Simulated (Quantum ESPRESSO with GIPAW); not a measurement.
# ⁸⁹Y powder pattern of K₂YF₅ at rest

K₂YF₅, orthorhombic, space group Pnma (No. 62). GIPAW with PBEsol, as programmed for Quantum ESPRESSO, gave the shielding tensors, after the atoms had been relaxed in the given cell. The plot shows what the Y site would give in a powder that doesn't spin, from the shielding tensor alone; couplings to other nuclei are left out, and 3.6 ppm of broadening is added. No reference line is used, so all values count from the isotropic shift.

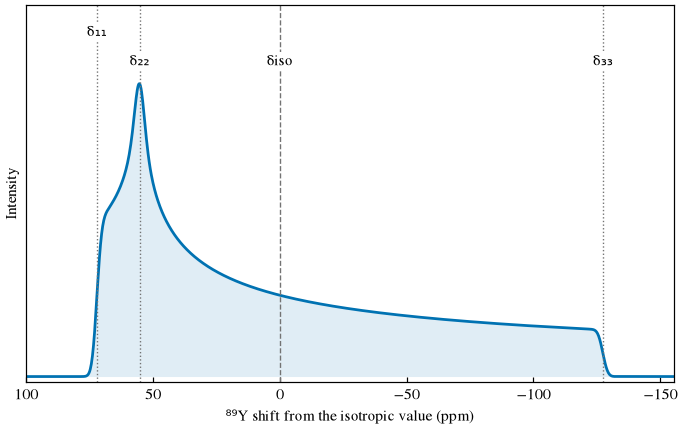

Each Y atom has seven F at 2.18 to 2.28 Å. The pattern's two ends give δ₁₁ = 72.1 ppm and δ₃₃ = −127.3 ppm, its peak δ₂₂ = 55.3 ppm. The span is 199.4 ppm. Fast spinning at the magic angle would gather all this into one line at zero, the mean of the three.

Unless a measurement is named, the values are calculated.

Cost of the run (Quantum ESPRESSO's gipaw.x, NMR shieldings, PBEsol, K2YF5, 32 atoms, k-mesh 2×2×2, cutoff 55 Ry): 14 min of wall time on 4 MPI ranks of Arm Neoverse V1, shared host. The earlier runs whose files it reads are not counted.

[This study's Quantum ESPRESSO runs used a patched development version (8.0dev).]
